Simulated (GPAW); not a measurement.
**CrO2: from the magnetic state to anisotropy**

Aim: the anisotropy of CrO2 from the Kohn–Sham states of one collinear run.

Main program and level: GPAW 26.7.0; revPBE with U = 2.8 eV on Cr d; plane waves with GPAW's PAW setups, scalar-relativistic.

### Step 1. The structure

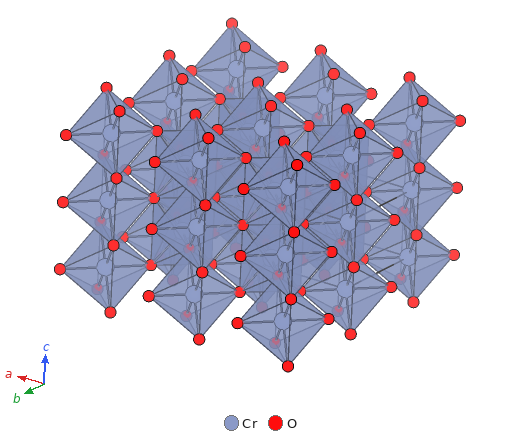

The starting structure, seen from a free direction (chromium light blue, oxygen red). 2×2×2 cells are drawn. Some periodic images of atoms are drawn too.

Coordinates:

```
Cr O
1.0
     4.44805    0.00000    0.00000
     0.00000    4.52924    0.00000
     0.00000    0.00000    2.98596
Cr O
2 4
Direct
  0.50000 0.50000 0.50000
  0.00000 0.00000 0.00000
  0.79297 0.18982 0.50000
  0.20703 0.81018 0.50000
  0.70703 0.68982 0.00000
  0.29297 0.31018 0.00000
```

The cell comes from a database of computed structures and need not be the stable phase.

### Step 2. Ground-state run

All later steps read the density of this run. A Hubbard U of customary size acts on the open shell; it was not fitted to this crystal.

Contents of order1.py:

```python
import json
import numpy as np
from ase import Atoms
from ase.parallel import paropen, parprint
from gpaw import GPAW

atoms = Atoms(['Cr', 'Cr', 'O', 'O', 'O', 'O'],
    cell=[[4.44805101, 0.0, 0.0],
         [0.0, 4.52923501, 0.0],
         [0.0, 0.0, 2.985964]],
    scaled_positions=[[0.5, 0.5, 0.5],
         [0.0, 0.0, 0.0],
         [0.792969, 0.189817, 0.5],
         [0.207031, 0.810183, 0.5],
         [0.707031, 0.689817, 0.0],
         [0.292969, 0.310183, 0.0]],
    pbc=True,
    magmoms=[3.0, 3.0, 0.0, 0.0, 0.0, 0.0])
atoms.calc = GPAW(mode={'name': 'pw', 'ecut': 700},
    xc='revPBE',
    kpts={'size': (8, 8, 8), 'gamma': True},
    occupations={'name': 'fermi-dirac', 'width': 0.02},
    convergence={'density': 1e-05, 'energy': 1e-05},
    maxiter=200,
    setups={'Cr': ':d,2.8'},
    symmetry={'tolerance': 1e-4},
    txt='order1.txt')
e = atoms.get_potential_energy(force_consistent=True)
res = {'free_energy': e, 'energy_sigma0': atoms.get_potential_energy(), 'fermi_energy': atoms.calc.get_fermi_level()}
res['moments'] = atoms.get_magnetic_moments().tolist()
res['total'] = atoms.get_magnetic_moment()
parprint('site moments (muB):', np.round(res['moments'], 3))
parprint(f"total moment: {res['total']:.3f} muB")
parprint(f'free energy: {e:.6f} eV')
atoms.calc.write('order1.gpw')
with paropen('results.json', 'w') as f:
    json.dump(res, f)
```

Run with:

```bash
$ OMP_NUM_THREADS=1 mpirun -n 4 gpaw python order1.py > order1.log
```

The log of the run:

```text
site moments (muB): [ 2.505  2.505 -0.201 -0.201 -0.201 -0.201]
total moment: 4.000 muB
free energy: -44.791021 eV

--- order1.txt ---
Input parameters:
  mode=PW(ecut=700),
  convergence={'density': 1e-05, 'energy': 1e-05},
  kpts=MonkhorstPack(size=(8, 8, 8), gamma=True),
  maxiter=200,
  occupations=Occupations(name='fermi-dirac', width=0.02),
  setups={'Cr': ':d,2.8'},
  symmetry=Symmetry(tolerance=0.0001),
  xc=XC(name='revPBE')

Diagonalizing LCAO Hamiltonian
Converting LCAO to pw mode
    .----------.
   /|          |
  / |          |
 *  | O Cr     |
 |  .-----O----.
 | /       O  /
 |/  O       /
 Cr---------*

Atoms  # Å, Bohr magnetons
|   | symbol |        x |        y |        z |    initial magnetic moments |
|---|--------|----------|----------|----------|-----------------------------|
| 0 |     Cr | 2.224026 | 2.264618 | 1.492982 | ( 0.0000,  0.0000,  3.0000) |
| 1 |     Cr | 0.000000 | 0.000000 | 0.000000 | ( 0.0000,  0.0000,  3.0000) |
| 2 |      O | 3.527167 | 0.859726 | 1.492982 | ( 0.0000,  0.0000,  0.0000) |
| 3 |      O | 0.920884 | 3.669509 | 1.492982 | ( 0.0000,  0.0000,  0.0000) |
| 4 |      O | 3.144910 | 3.124343 | 0.000000 | ( 0.0000,  0.0000,  0.0000) |
| 5 |      O | 1.303141 | 1.404892 | 0.000000 | ( 0.0000,  0.0000,  0.0000) |

Unit cell  # Å
| periodic |        x |        y |        z |  lengths |    angles |
|----------|----------|----------|----------|----------|-----------|
|      yes | 4.448051 | 0.000000 | 0.000000 | 4.448051 | 90.000000 |
|      yes | 0.000000 | 4.529235 | 0.000000 | 4.529235 | 90.000000 |
|      yes | 0.000000 | 0.000000 | 2.985964 | 2.985964 | 90.000000 |

Number of symmetries: 4

BZ-sampling:
  Number of BZ points: 512
  Number of IBZ points: 170

  Monkhorst-Pack size: [8, 8, 8]
  Monkhorst-Pack shift: [0.0625, 0.0625, 0.0625]

Plane wave coefficients: 2556
Cutoff: 700.0 eV

Spin-components: 2 (collinear spins)
Bands:           30
Projectors:      32
Spin-degeneracy: 1
Datatype:        complex128

Parallelization:
  kpt:    4
  domain: 1
  band:   1

Density:
  Valence electrons: 36.0
  Components: 2
  Grid points: [28 28 20]
  Charge: 0.0  # |e|

Potential:
  Grid points: [28 28 20]

[... setups left out ...]
Reference energy: -65341.825552  # eV

eigensolver:
  PPCG
  Converge bands: occupied
  niter=2

density mixing:
  MSR1-Mixer
  Pratt-step length: 0.05
  Maximum mixing coefficient: 0.75
  Old densities: 10
  SVD Regularization: 0.005
  Good broyden scale: 1.0
  Trust region scale: 1.0
  Backstep threshold: 4.0
  History deletion threshold: 6.0
  Fourier metric: weight=20.0, sigma=0.015

occupation numbers:
  Fermi-Dirac:
    width: 0.0200  # eV

poisson solver:
  ecut: 5600.0  # eV

xc functional:
  name: revPBE with 2 nearest neighbor stencil

convergence criteria:
- Maximum integral of absolute [dens]ity change: 1e-05 electrons / valence electron
- Maximum [total energy] change in last 3 cyles: 1e-05 eV / valence electron
- Maximum integral of absolute [eigenst]ate change: 4e-08 eV^2 / valence electron
maximum number of iterations: 200

SCF iterations
|iter     |      energy | eigst |  dens |  magmom |
|---------|-------------|-------|-------|---------|
|iter:   1|       0s |  -47.218596 | +0.16 |       |  +5.9642|
|iter:   2|      17s |  -45.342626 | -1.55 | -0.60 |  +5.8660|
|iter:   3|      34s |  -43.913013 | -0.96 | -0.66 |  +5.1985|
|iter:   4|      51s |  -44.082960 | -2.17 | -0.89 |  +4.8980|
|iter:   5|      67s |  -44.638975 | -1.75 | -1.09 |  +4.2558|
|iter:   6|      84s |  -44.775469 | -2.78 | -1.47 |  +3.9579|
|iter:   7|     101s |  -44.786857 | -3.56 | -2.20 |  +3.9783|
|iter:   8|     118s |  -44.790083 | -3.97 | -2.41 |  +4.0002|
|iter:   9|     135s |  -44.790258 | -4.89 | -2.92 |  +4.0035|
|iter:  10|     152s |  -44.790313c| -5.67 | -3.34 |  +4.0000|
|iter:  11|     169s |  -44.790337c| -6.40 | -3.83 |  +3.9996|
|iter:  12|     186s |  -44.790358c| -6.32 | -3.80 |  +3.9999|
|iter:  13|     203s |  -44.790359c| -7.43c| -4.25 |  +4.0000|
|iter:  14|     215s |  -44.790359c| -7.88c| -4.62 |  +4.0000|
|iter:  15|     227s |  -44.790360c| -7.77c| -4.55 |  +4.0000|
|iter:  16|     235s |  -44.790360c| -8.38c| -5.35c|  +4.0000|

Converged in 16 steps
Energy contributions relative to reference atoms: (reference = -65341.825552)

Energy contributions:
  Kinetic:          -7.333720
  Coulomb:          -9.836034
  Zero:              1.414993
  External:          0.000000
  Xc:              -29.034935
  Entropy:          -0.001324
  Spinorbit:         0.000000
  ----------------------------
  Free energy:     -44.791021
  Extrapolated:    -44.790360

dipole moment: (-11.071496, -11.273569, -24.208217)  # |e|*Ang

Total magnetic moment: (0.000000, 0.000000, 3.999999)

Local magnetic moments
|        x |        y |         z |
|----------|----------|-----------|
| 0.000000 | 0.000000 |  2.505401 |  # Cr   0
| 0.000000 | 0.000000 |  2.505402 |  # Cr   1
| 0.000000 | 0.000000 | -0.200875 |  # O    2
| 0.000000 | 0.000000 | -0.200875 |  # O    3
| 0.000000 | 0.000000 | -0.200875 |  # O    4
| 0.000000 | 0.000000 | -0.200875 |  # O    5

Fermi level: 5.466
Eigenvalues  # (at kpt = [0.000, 0.000, 0.000])
| band index |      eig [eV] | occ [0-1] |      eig [eV] | occ [0-1] |
|------------|---------------|-----------|---------------|-----------|
|          0 |       -13.208 |     1.000 |       -13.568 |     1.000 |
|        ... |               |           |               |           |
|         10 |         2.597 |     1.000 |         2.316 |     1.000 |
|         11 |         2.723 |     1.000 |         2.659 |     1.000 |
|         12 |         2.874 |     1.000 |         4.310 |     1.000 |
|         13 |         3.099 |     1.000 |         4.513 |     1.000 |
|         14 |         3.100 |     1.000 |         4.550 |     1.000 |
|         15 |         3.214 |     1.000 |         4.789 |     1.000 |
|         16 |         3.759 |     1.000 |         8.554 |     0.000 |
|         17 |         4.638 |     1.000 |         8.660 |     0.000 |
|         18 |         5.156 |     1.000 |         8.683 |     0.000 |
|         19 |         5.212 |     1.000 |         8.938 |     0.000 |
|         20 |         5.699 |     0.000 |         8.985 |     0.000 |
|         21 |         6.327 |     0.000 |         9.477 |     0.000 |
|         22 |         7.031 |     0.000 |        10.302 |     0.000 |
|         23 |         9.555 |     0.000 |        11.311 |     0.000 |
|         24 |         9.560 |     0.000 |        11.320 |     0.000 |
|         25 |        10.435 |     0.000 |        12.431 |     0.000 |
|        ... |               |           |               |           |
|         29 |        16.372 |     0.000 |        17.263 |     0.000 |

No gap
No difference between direct/indirect transitions
```

The job ended after 4.4 min (4 MPI ranks of Arm Neoverse N1, shared host; peak memory 1.3 GiB; 18 min of CPU time).

Spin moment in the augmentation sphere by atom:

```
atom  spin moment in the augmentation sphere (μB)
 Cr1                                         2.51
 Cr2                                         2.51
  O3                                        -0.20
  O4                                        -0.20
  O5                                        -0.20
  O6                                        -0.20
```

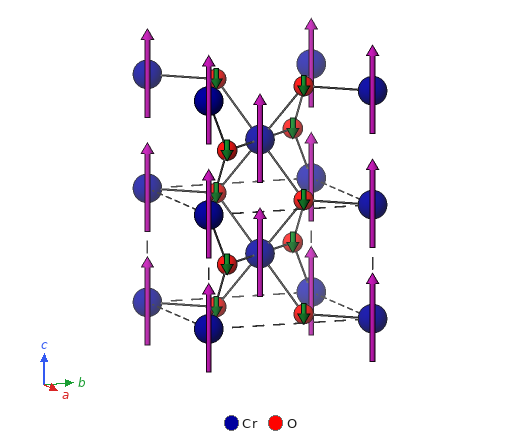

Spin moment in the augmentation sphere as arrows, the longest 2.51 μB. Up and down stand for the sign. Arrows give size and sign along the axis of quantisation, drawn up and down the page. Each arrow also spans its atom, so small moments look longer than they are. The two directions have two colours. 1×1×2 cells are drawn. Some periodic images of atoms are drawn too.

Read from the output:

- magnetization: 4.000 μB
- final state: ferromagnetic

After 16 cycles the largest moment stands at 2.51 μB.

### Step 3. More states at fixed density

The steps that follow sum over empty states, which the ground-state run does not converge; 50 states a spin are converged here at the frozen density and written with their wave functions.

It starts from the saved density of the lowest of the states tried.

Contents of nscf.py:

```python
from gpaw import GPAW

calc = GPAW('order1.gpw').fixed_density(
    kpts={'size': (8, 8, 8), 'gamma': True},
    nbands=54,
    convergence={'bands': 50, 'eigenstates': 1e-9},
    eigensolver='ppcg',
    parallel={'domain': 1},
    txt='nscf.txt')
calc.write('nscf.gpw', mode='all')
```

Run with:

```bash
$ OMP_NUM_THREADS=1 mpirun -n 4 gpaw python nscf.py > nscf.log
```

The log of the run:

```text
Input parameters:
  mode=PW(ecut=700),
  convergence={'bands': 50, 'eigenstates': 1e-09},
  eigensolver=PPCG(niter=2, min_niter=1, max_buffer_mem=209715200, blocksize=None, rr_modulo=5, include_cg=True, promote_inner_dtype=False, tolerances=None),
  gpts=array([28, 28, 20]),
  kpts=MonkhorstPack(size=(8, 8, 8), gamma=True),
  maxiter=200,
  nbands=54,
  occupations=Occupations(name='fermi-dirac', width=0.02),
  parallel={'domain': 1},
  setups={'Cr': ':d,2.8'},
  symmetry=Symmetry(tolerance=0.0001),
  xc=XC(name='revPBE')
```

Wall time 8.3 min (4 MPI ranks); peak memory 1.8 GiB.

### Step 4. Energy against the direction of the moments

Spin–orbit coupling is added in the basis of the saved states for each direction of the moments. The change in the band energy is the anisotropy energy, with no new self-consistent run.

Contents of anisotropy.py:

```python
import json
import numpy as np
from ase.parallel import paropen, parprint
from gpaw import GPAW
from gpaw.spinorbit import soc_eigenstates

calc = GPAW('nscf.gpw')
angles = [[0.0, 0.0], [90.0, 0.0], [90.0, 90.0]]  # theta, phi in degrees
res = {'rows': []}
for scale in [1.0, 0.5, 2.0]:
    e0 = None
    for theta, phi in angles:
        soc = soc_eigenstates(calc, n2=50, scale=scale, theta=theta, phi=phi)
        e = soc.calculate_band_energy()
        e0 = e if e0 is None else e0
        orbital = soc.get_orbital_magnetic_moments()
        res['rows'].append([scale, theta, phi, 1000 * (e - e0), orbital.tolist()])
        parprint(f'scale {scale} theta {theta:6.1f} phi {phi:6.1f}  dE = {1000 * (e - e0):9.4f} meV  |L| =', np.round(np.linalg.norm(orbital, axis=1), 4))
with paropen('results.json', 'w') as f:
    json.dump(res, f)
```

Run with:

```bash
$ OMP_NUM_THREADS=1 mpirun -n 4 gpaw python anisotropy.py > anisotropy.log
```

The log of the run:

```text
scale 1.0 theta    0.0 phi    0.0  dE =    0.0000 meV  |L| = [0.0137 0.0137 0.0032 0.0032 0.0032 0.0032]
scale 1.0 theta   90.0 phi    0.0  dE =    0.0706 meV  |L| = [0.0101 0.0101 0.0025 0.0025 0.0025 0.0025]
scale 1.0 theta   90.0 phi   90.0  dE =    0.0452 meV  |L| = [0.0109 0.0109 0.0025 0.0025 0.0025 0.0025]
scale 0.5 theta    0.0 phi    0.0  dE =    0.0000 meV  |L| = [0.0069 0.0069 0.0016 0.0016 0.0016 0.0016]
scale 0.5 theta   90.0 phi    0.0  dE =    0.0176 meV  |L| = [0.005  0.005  0.0013 0.0013 0.0013 0.0013]
scale 0.5 theta   90.0 phi   90.0  dE =    0.0113 meV  |L| = [0.0055 0.0055 0.0013 0.0013 0.0013 0.0013]
scale 2.0 theta    0.0 phi    0.0  dE =    0.0000 meV  |L| = [0.0274 0.0274 0.0065 0.0065 0.0065 0.0065]
scale 2.0 theta   90.0 phi    0.0  dE =    0.2818 meV  |L| = [0.02  0.02  0.005 0.005 0.005 0.005]
scale 2.0 theta   90.0 phi   90.0  dE =    0.1805 meV  |L| = [0.0217 0.0217 0.005  0.005  0.005  0.005 ]
```

The job ended after 32 s (4 MPI ranks; peak memory 1.9 GiB; 2.1 min of CPU time).

Directions, in the order of the table (indices of the conventional cell): [001]; [100]; [010].

Theta from the Cartesian z axis, phi from x; spin up lies along the direction. Anisotropy, by row:

| spin-orbit scale | theta (degrees) | phi (degrees) | band energy less the first direction's (meV a cell) | orbital moment of atom 1 along the direction (μB) | sum of orbital moments along the direction (μB a cell) |
| --- | --- | --- | --- | --- | --- |
| 1 | 0 | 0 | 0 | -0.01373 | -0.04039 |
| 1 | 90 | 0 | 0.07056 | -0.009665 | -0.02261 |
| 1 | 90 | 90 | 0.04517 | -0.01054 | -0.02464 |
| 0.5 | 0 | 0 | 0 | -0.006877 | -0.02021 |
| 0.5 | 90 | 0 | 0.01765 | -0.004846 | -0.01134 |
| 0.5 | 90 | 90 | 0.0113 | -0.005284 | -0.01235 |
| 2 | 0 | 0 | 0 | -0.02735 | -0.08062 |
| 2 | 90 | 0 | 0.2818 | -0.01922 | -0.04499 |
| 2 | 90 | 90 | 0.1805 | -0.02097 | -0.04905 |

### Step 5. Results

* state: ferromagnetic
* largest site moment: 2.51 μB
* spread of the directions' energies: 0.0706 meV a cell
* easiest direction tried: [001]

About the ferromagnetic state the directions differ by 0.0706 meV a cell, with [001] easiest. The anisotropy comes from the force theorem at a frozen potential; it needs a check on a finer mesh, and shape anisotropy is not in it. Doubling the coupling multiplies the difference between the first two directions by 4.0; second-order perturbation theory gives 4.

[Logs and program files are shortened in this print: banners, set-up blocks, solver, clock and traceback lines can be left out without a mark of their own.]

[Logs are printed without paths, hosts, clocks, repeated set-up lines and the standing remarks that a program may print on its own settings, such as how far it seeks lower states.]

[Hosts, paths, dates, database ids (printed as entryN), source tags and the programs' standing remarks are cut or masked in the printed files.]

[Where a cell is said to come from a database of computed structures, the database is the Materials Project.]
